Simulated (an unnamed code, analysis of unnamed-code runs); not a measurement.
# Na2WO4 (Fd-3m): the host for defect calculations, part 3 of 3

Aim: the runs on the perfect crystal Na2WO4 (Fd-3m) that a defect calculation needs first.

unnamed code; plane-wave PAW DFT, r2SCAN; relaxation of the host's cell and atoms (the session's first sound run).

So far: Set-up; Host cell relaxation; Primitive cell on a dense mesh; Self-consistent run; Defect free supercell relaxed from its symmetric sites.

## Step 6: Defect free supercell relaxed from displaced atoms

This step: plane-wave PAW DFT, r2SCAN; relaxation of the defect-free supercell from random displacements, a test of the host's stability (unnamed code).

Contents of pristine.rattled/input.yaml:

```yaml
crystal:
  lattice:
    - [9.0887416837, 0.0, 0.0]
    - [0.0, 9.0887416837, 0.0]
    - [0.0, 0.0, 9.0887416837]
  atoms:
    - { symbol: Na, position: [0.125, 0.375, 0.375] }
    - { symbol: Na, position: [0.125, 0.875, 0.875] }
    - { symbol: Na, position: [0.625, 0.375, 0.875] }
    - { symbol: Na, position: [0.625, 0.875, 0.375] }
    - { symbol: Na, position: [0.375, 0.125, 0.375] }
    - { symbol: Na, position: [0.375, 0.625, 0.875] }
    - { symbol: Na, position: [0.875, 0.125, 0.875] }
    - { symbol: Na, position: [0.875, 0.625, 0.375] }
    - { symbol: Na, position: [0.375, 0.375, 0.125] }
    - { symbol: Na, position: [0.375, 0.875, 0.625] }
    - { symbol: Na, position: [0.875, 0.375, 0.625] }
    - { symbol: Na, position: [0.875, 0.875, 0.125] }
    - { symbol: Na, position: [0.125, 0.125, 0.125] }
    - { symbol: Na, position: [0.125, 0.625, 0.625] }
    - { symbol: Na, position: [0.625, 0.125, 0.625] }
    - { symbol: Na, position: [0.625, 0.625, 0.125] }
    - { symbol: W, position: [0.25, 0.25, 0.75] }
    - { symbol: W, position: [0.25, 0.75, 0.25] }
    - { symbol: W, position: [0.75, 0.25, 0.25] }
    - { symbol: W, position: [0.75, 0.75, 0.75] }
    - { symbol: W, position: [0.0, 0.0, 0.5] }
    - { symbol: W, position: [0.0, 0.5, 0.0] }
    - { symbol: W, position: [0.5, 0.0, 0.0] }
    - { symbol: W, position: [0.5, 0.5, 0.5] }
    - { symbol: O, position: [0.3633455893, 0.1366544107, 0.6366544107] }
    - { symbol: O, position: [0.3633455893, 0.6366544107, 0.1366544107] }
    - { symbol: O, position: [0.8633455893, 0.1366544107, 0.1366544107] }
    - { symbol: O, position: [0.8633455893, 0.6366544107, 0.6366544107] }
    - { symbol: O, position: [0.1366544107, 0.3633455893, 0.6366544107] }
    - { symbol: O, position: [0.1366544107, 0.8633455893, 0.1366544107] }
    - { symbol: O, position: [0.6366544107, 0.3633455893, 0.1366544107] }
    - { symbol: O, position: [0.6366544107, 0.8633455893, 0.6366544107] }
    - { symbol: O, position: [0.1366544107, 0.1366544107, 0.8633455893] }
    - { symbol: O, position: [0.1366544107, 0.6366544107, 0.3633455893] }
    - { symbol: O, position: [0.6366544107, 0.1366544107, 0.3633455893] }
    - { symbol: O, position: [0.6366544107, 0.6366544107, 0.8633455893] }
    - { symbol: O, position: [0.3633455893, 0.3633455893, 0.8633455893] }
    - { symbol: O, position: [0.3633455893, 0.8633455893, 0.3633455893] }
    - { symbol: O, position: [0.8633455893, 0.3633455893, 0.3633455893] }
    - { symbol: O, position: [0.8633455893, 0.8633455893, 0.8633455893] }
    - { symbol: O, position: [0.3866544107, 0.1133455893, 0.1133455893] }
    - { symbol: O, position: [0.3866544107, 0.6133455893, 0.6133455893] }
    - { symbol: O, position: [0.8866544107, 0.1133455893, 0.6133455893] }
    - { symbol: O, position: [0.8866544107, 0.6133455893, 0.1133455893] }
    - { symbol: O, position: [0.1133455893, 0.3866544107, 0.1133455893] }
    - { symbol: O, position: [0.1133455893, 0.8866544107, 0.6133455893] }
    - { symbol: O, position: [0.6133455893, 0.3866544107, 0.6133455893] }
    - { symbol: O, position: [0.6133455893, 0.8866544107, 0.1133455893] }
    - { symbol: O, position: [0.1133455893, 0.1133455893, 0.3866544107] }
    - { symbol: O, position: [0.1133455893, 0.6133455893, 0.8866544107] }
    - { symbol: O, position: [0.6133455893, 0.1133455893, 0.8866544107] }
    - { symbol: O, position: [0.6133455893, 0.6133455893, 0.3866544107] }
    - { symbol: O, position: [0.3866544107, 0.3866544107, 0.3866544107] }
    - { symbol: O, position: [0.3866544107, 0.8866544107, 0.8866544107] }
    - { symbol: O, position: [0.8866544107, 0.3866544107, 0.8866544107] }
    - { symbol: O, position: [0.8866544107, 0.8866544107, 0.3866544107] }
basis:
  ecutwfc: 500
  xc_grid: 2
hamiltonian:
  xc: r2scan
kpoints:
  mp_grid: { grid: [1, 1, 1] }
scf:
  occupations: { method: fermi_dirac, width: 0.01 }
  max_iter: 80
output:
  forces: true
relax:
  f_tol: 0.01
  max_steps: 120
  random_displacement: { amplitude: 0.08, seed: 57 }
checkpoint:
  write: "../pristine.rattled.run"
  compress: false
  write_wavefunctions: false
  write_every: 100000
```

Command:

```sh
$ dft run input.yaml --threads 4 --pin off --max-ram 7536MiB --backend cpu --events-out ev --progress --plain --runs-dir out
```

Numbers of over 12 decimals in the logs are rounded to 6 here.

Output:

```text
[...]
Crystal: 56 atoms, lattice volume = 750.778 Å³
Basis set: ecut = 500 eV, 19093 PW (Γ), exchange–correlation on 144×144×144 points (8 copies of the dense FFT grid, shifted against one another)
Bands: 280, of which v1, the nominal top of the filled ones, is band 224 counted from 1 (223 counted from 0)
Symmetry: 1 space group operations
k-points: 1
[...]
SCF iter   1: F=—  HF=-125234.708310 eV  |F-HF|=—  |Δ(HF+E_count)|=         —  Δρ=9.44e-3  dr2=6.86e-1  dr2_τ=2.86e0  ethr=1.77e-3  ⟨swp⟩=6.0  Hψ=947  notcnv=0  defer=39
[...]
SCF iter   8: F=-125235.206891 eV  HF=-125235.206891 eV  |F-HF|=5.20e-7  |Δ(HF+E_count)|=   2.06e-8  Δρ=1.36e-5  dr2=1.52e-6  dr2_τ=2.74e-7  ethr=5.58e-10  ⟨swp⟩=3.0  Hψ=863  notcnv=0
SCF 1 converged in 8 iterations: F = -125235.206891 eV  dr2 = 1.52e-6
[...]
relax step   1: F+E_penalty+E_count = -125235.20689084 eV  Δ(F+E_penalty+E_count) = +0.000e0 eV  max|allowed force component| = 7.635e0 eV/Å  Δτ_max = 0.0000 Å  (8 SCF iters, dr2 threshold 2.50e-6 eV, accepted)
[...]
relax step   2: F+E_penalty+E_count = -125238.18784472 eV  Δ(F+E_penalty+E_count) = -2.981e0 eV  max|allowed force component| = 1.607e0 eV/Å  Δτ_max = 0.1627 Å  (7 SCF iters, dr2 threshold 1.00e-4 eV, accepted)
relax step   3: F+E_penalty+E_count = -125238.53414297 eV  Δ(F+E_penalty+E_count) = -3.463e-1 eV  max|allowed force component| = 3.288e-2 eV/Å  Δτ_max = 0.0852 Å  (7 SCF iters, dr2 threshold 1.00e-4 eV, accepted)
relax step   4: F+E_penalty+E_count = -125238.53415285 eV  Δ(F+E_penalty+E_count) = -9.877e-6 eV  max|allowed force component| = 3.095e-2 eV/Å  Δτ_max = 0.0000 Å  (5 SCF iters, accepted)
SCF iter   1: F=—  HF=-125238.511886 eV  |F-HF|=—  |Δ(HF+E_count)|=         —  Δρ=1.32e-3  dr2=7.66e-3  dr2_τ=7.82e-2  ethr=1.90e-5  ⟨swp⟩=4.0  Hψ=499  notcnv=0  defer=25
[...]
SCF iter   7: F=-125238.536543 eV  HF=-125238.536543 eV  |F-HF|=7.04e-9  |Δ(HF+E_count)|=   1.44e-7  Δρ=4.63e-6  dr2=9.62e-8  dr2_τ=1.96e-8  ethr=2.23e-11  ⟨swp⟩=3.0  Hψ=918  notcnv=0
SCF 5 converged in 7 iterations: F = -125238.536543 eV  dr2 = 9.62e-8
relax step   5: F+E_penalty+E_count = -125238.53654338 eV  Δ(F+E_penalty+E_count) = -2.391e-3 eV  max|allowed force component| = 1.457e-3 eV/Å  Δτ_max = 0.0135 Å  (7 SCF iters, accepted)
[...]
SCF iter   2: F=-125238.536543 eV  HF=-125238.536543 eV  |F-HF|=1.85e-9  |Δ(HF+E_count)|=   1.78e-8  Δρ=2.31e-6  dr2=2.69e-8  dr2_τ=3.81e-9  ethr=2.15e-11  ⟨swp⟩=3.0  Hψ=684  notcnv=0
SCF 6 converged in 2 iterations: F = -125238.536543 eV  dr2 = 2.69e-8
SCF converged after 2 iterations
Free energy (F): -125238.536543 eV
[...]
Internal energy: -125238.536543 eV  (E = F + TS)
E sigma→0 (E₀):  -125238.536543 eV
Fermi energy:    6.957601 eV
[...]
--- Forces (eV/Å), atoms counted from 1 ---
  atom   1  Na    -0.00085949     0.00025552    -0.00150002
  atom   2  Na    -0.00041013    -0.00062001    -0.00006141
  atom   3  Na     0.00010837     0.00020956    -0.00063835
  atom   4  Na    -0.00128302    -0.00060634    -0.00029549
  atom   5  Na    -0.00021969     0.00005930    -0.00083532
  atom   6  Na    -0.00028101    -0.00011565    -0.00075881
  atom   7  Na     0.00031712    -0.00051281    -0.00135218
  atom   8  Na    -0.00031490     0.00029019    -0.00059867
  atom   9  Na    -0.00062871    -0.00076777    -0.00128605
  atom  10  Na    -0.00037610     0.00067733    -0.00015736
  atom  11  Na    -0.00008336     0.00027691    -0.00070914
  atom  12  Na    -0.00075796     0.00107286     0.00050597
  atom  13  Na    -0.00007607    -0.00046542    -0.00063596
  atom  14  Na    -0.00002687     0.00041220    -0.00117944
  atom  15  Na     0.00029239     0.00010342    -0.00101284
  atom  16  Na     0.00032417    -0.00061244    -0.00076110
  atom  17  W      0.00057925    -0.00000915     0.00053839
  atom  18  W     -0.00065981     0.00001751     0.00023548
  atom  19  W      0.00000621     0.00019569     0.00030455
  atom  20  W      0.00031345     0.00006121    -0.00046399
  atom  21  W      0.00018164     0.00046957     0.00006098
  atom  22  W     -0.00015476    -0.00025246    -0.00031564
  atom  23  W      0.00003050    -0.00071501     0.00043261
  atom  24  W      0.00016248     0.00000696     0.00010314
  atom  25  O      0.00045375    -0.00036732     0.00033622
  atom  26  O     -0.00080816    -0.00004307     0.00000304
  atom  27  O     -0.00007618    -0.00006198     0.00033118
  atom  28  O      0.00006778     0.00025880    -0.00012480
  atom  29  O      0.00060621    -0.00028173     0.00038777
  atom  30  O     -0.00046987    -0.00000987     0.00015381
  atom  31  O      0.00000689    -0.00003593    -0.00018433
  atom  32  O      0.00010339    -0.00001179    -0.00018941
  atom  33  O      0.00016410    -0.00013315     0.00023907
  atom  34  O     -0.00062566    -0.00023056     0.00006134
  atom  35  O     -0.00016711     0.00030520     0.00017577
  atom  36  O      0.00025541    -0.00013917    -0.00010291
  atom  37  O      0.00048609     0.00002346     0.00035953
  atom  38  O     -0.00041408    -0.00008892    -0.00008782
  atom  39  O     -0.00008402     0.00001050     0.00007226
  atom  40  O      0.00026188     0.00034991    -0.00034939
[...]
atom  45  O     -0.00023298    -0.00017867    -0.00024408
  atom  46  O      0.00007934     0.00044464     0.00006383
  atom  47  O      0.00014679     0.00017866     0.00010017
  atom  48  O      0.00002456    -0.00064754     0.00059122
  atom  49  O      0.00012467     0.00045281     0.00015125
  atom  50  O     -0.00014773    -0.00016638    -0.00056412
  atom  51  O     -0.00015030    -0.00087513     0.00049132
  atom  52  O      0.00010017    -0.00020140    -0.00020441
  atom  53  O      0.00010316     0.00013999     0.00004438
  atom  54  O     -0.00006562    -0.00043135     0.00062412
  atom  55  O     -0.00007161    -0.00005175    -0.00017414
  atom  56  O      0.00022289     0.00045185     0.00010261
  max |Σ_I F_I| component: 8.45e-3 eV/Å
--- Relaxed structure (5 steps of the walk, 5 accepted, 0 SCFs on fresh bases) ---
  F+E_penalty+E_count = -125238.53654338 eV   max|allowed force component| = 1.457e-3 eV/Å
  atoms:
    - { symbol: Na, position: [0.125407, 0.375168, 0.375892] }
    - { symbol: Na, position: [0.125389, 0.875237, 0.875811] }
    - { symbol: Na, position: [0.625345, 0.375219, 0.875859] }
    - { symbol: Na, position: [0.625450, 0.875214, 0.375822] }
    - { symbol: Na, position: [0.375387, 0.125180, 0.375826] }
    - { symbol: Na, position: [0.375377, 0.625226, 0.875864] }
    - { symbol: Na, position: [0.875335, 0.125204, 0.875872] }
    - { symbol: Na, position: [0.875410, 0.625146, 0.375876] }
    - { symbol: Na, position: [0.375398, 0.375243, 0.125870] }
    - { symbol: Na, position: [0.375378, 0.875153, 0.625797] }
    - { symbol: Na, position: [0.875342, 0.375139, 0.625868] }
    - { symbol: Na, position: [0.875437, 0.875149, 0.125809] }
    - { symbol: Na, position: [0.125381, 0.125226, 0.125840] }
    - { symbol: Na, position: [0.125359, 0.625158, 0.625894] }
    - { symbol: Na, position: [0.625331, 0.125178, 0.625851] }
    - { symbol: Na, position: [0.625392, 0.625241, 0.125871] }
    - { symbol: W, position: [0.250314, 0.250207, 0.750817] }
    - { symbol: W, position: [0.250452, 0.750210, 0.250833] }
    - { symbol: W, position: [0.750393, 0.250183, 0.250845] }
    - { symbol: W, position: [0.750361, 0.750177, 0.750865] }
    - { symbol: W, position: [0.000370, 0.000130, 0.500829] }
    - { symbol: W, position: [0.000389, 0.500214, 0.000891] }
    - { symbol: W, position: [0.500379, 0.000267, 0.000791] }
    - { symbol: W, position: [0.500375, 0.500182, 0.500856] }
    - { symbol: O, position: [0.363641, 0.136876, 0.637477] }
    - { symbol: O, position: [0.363791, 0.636879, 0.137501] }
    - { symbol: O, position: [0.863719, 0.136853, 0.137502] }
    - { symbol: O, position: [0.863687, 0.636827, 0.637542] }
    - { symbol: O, position: [0.136970, 0.363539, 0.637490] }
    - { symbol: O, position: [0.137121, 0.863538, 0.137493] }
    - { symbol: O, position: [0.637061, 0.363533, 0.137529] }
    - { symbol: O, position: [0.637039, 0.863511, 0.637523] }
    - { symbol: O, position: [0.136987, 0.136874, 0.864155] }
    - { symbol: O, position: [0.137124, 0.636878, 0.364168] }
    - { symbol: O, position: [0.637059, 0.136846, 0.364173] }
    - { symbol: O, position: [0.637017, 0.636860, 0.864203] }
    - { symbol: O, position: [0.363645, 0.363540, 0.864148] }
    - { symbol: O, position: [0.363787, 0.863546, 0.364162] }
    - { symbol: O, position: [0.863732, 0.363502, 0.364187] }
    - { symbol: O, position: [0.863701, 0.863508, 0.864192] }
    - { symbol: O, position: [0.387044, 0.113588, 0.114134] }
    - { symbol: O, position: [0.387032, 0.613499, 0.614196] }
    - { symbol: O, position: [0.887029, 0.113451, 0.614164] }
    - { symbol: O, position: [0.887049, 0.613538, 0.114227] }
    - { symbol: O, position: [0.113729, 0.386885, 0.114221] }
    - { symbol: O, position: [0.113706, 0.886797, 0.614160] }
    - { symbol: O, position: [0.613703, 0.386839, 0.614184] }
    - { symbol: O, position: [0.613723, 0.886937, 0.114112] }
    - { symbol: O, position: [0.113700, 0.113470, 0.387503] }
    - { symbol: O, position: [0.113719, 0.613558, 0.887567] }
    - { symbol: O, position: [0.613705, 0.113614, 0.887460] }
    - { symbol: O, position: [0.613708, 0.613527, 0.387538] }
    - { symbol: O, position: [0.387049, 0.386849, 0.387516] }
    - { symbol: O, position: [0.387056, 0.886931, 0.887452] }
    - { symbol: O, position: [0.887058, 0.386885, 0.887553] }
    - { symbol: O, position: [0.887050, 0.886795, 0.387483] }
```

Elapsed: 26 s, on 4 threads of Intel Xeon Platinum 8488C (Sapphire Rapids), shared host; peak memory 1.4 GiB; 97 s of CPU time.

Relaxation path:

| step | energy less that of the first step (eV) | largest force component (eV/Å) |
| --- | --- | --- |
| 1 | 0.0000 | 7.6354 |
| 2 | -2.9810 | 1.6066 |
| 3 | -3.3273 | 0.0329 |
| 4 | -3.3273 | 0.0309 |
| 5 | -3.3297 | 0.0015 |

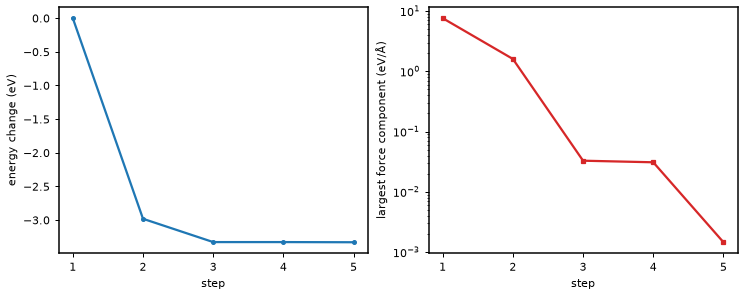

Energy and largest force along the relaxation.

The relaxation ends 59 meV an atom lower than the displaced start, with a largest force component of 0.0015 eV/Å.

## Step 7: Results

| Property | Result |
| --- | --- |
| primitive cell vectors, lengths | 6.427, 6.427, 6.427 Å |
| supercell relaxed in its symmetry less the displaced and relaxed one | 0.000 eV |
| energy an atom at the zone centre alone less that on the dense mesh | 0.002 eV |

Step 2: The cell grew by 0.5 % in volume. Step 2: From the first step to the last the energy fell by 0.020 eV, across changes of basis, and the largest move was 0.012 Å (O7 and 7 other atoms alike). Step 6: The energy fell by 3.330 eV from the randomly displaced start; the atoms end within 0.005 Å of the sites as typed, once the mean shift is taken out. The displaced cell ends within 0.01 eV of the symmetric one relaxed in its symmetry, so no lower structure shows in this supercell. All at zero temperature.

[Logs are printed without paths, hosts, clocks, repeated set-up lines and the standing remarks that a program may print on its own settings, such as how far it seeks lower states.]

[Hosts, paths, dates, database ids (printed as entryN), source tags and the programs' standing remarks are cut or masked in the printed files.]

[Runs of the host that timed out are not shown.]

[For some hosts the program warned that the k-mesh of the response run may be too coarse for force constants and the static dielectric constant; such warnings are not always shown.]
